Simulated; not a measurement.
# Phonon dispersion of EuS by LDA+U and PBEsol+U

EuS, cubic, space group Fm3̄m (No. 225). Each set was computed at the lattice constants that its functional gives at zero pressure. Both runs share their settings: phonons by linear response on a 4 × 4 × 4 mesh of wavevectors (a plane-wave cutoff of 420 eV and 12 × 12 × 12 k-points).

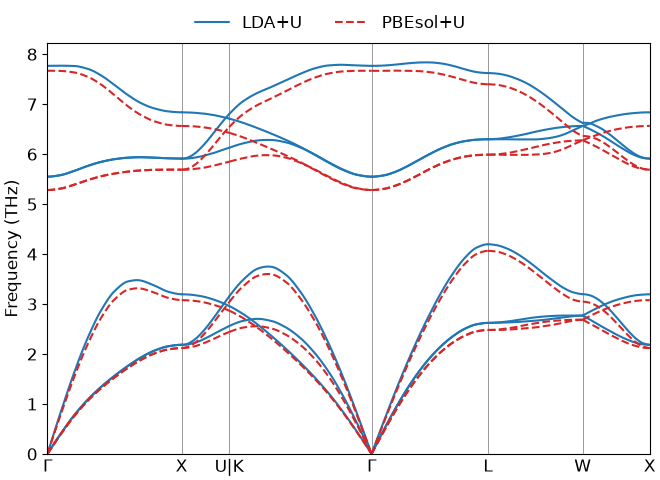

```
functional  lattice constants  highest frequency on the path
     LDA+U        a = 5.800 Å                       7.84 THz
  PBEsol+U        a = 5.874 Å                       7.67 THz
```

The larger the cell, the lower the top of the spectrum: from LDA+U to PBEsol+U the volume grows by 3.8 % and the highest frequency falls by 2.1 %. At X the lowest branch lies at 2.19 THz (LDA+U) and 2.12 THz (PBEsol+U).

The run is spin-polarised and ferromagnetic; other magnetic orders weren't compared here.

Run times and hardware (DFPT phonons, EuS, 2 atoms, k-mesh 12×12×12, cutoff 420 eV, q-mesh 4×4×4), on shared hosts:

| level | hardware | wall time |
| --- | --- | --- |
| LDA+U, spin-polarised | 8 threads of Arm Neoverse N1 | 14 min |
| PBEsol+U, spin-polarised | 4 threads of Intel Xeon 6975P-C (Granite Rapids) | 6.1 min |
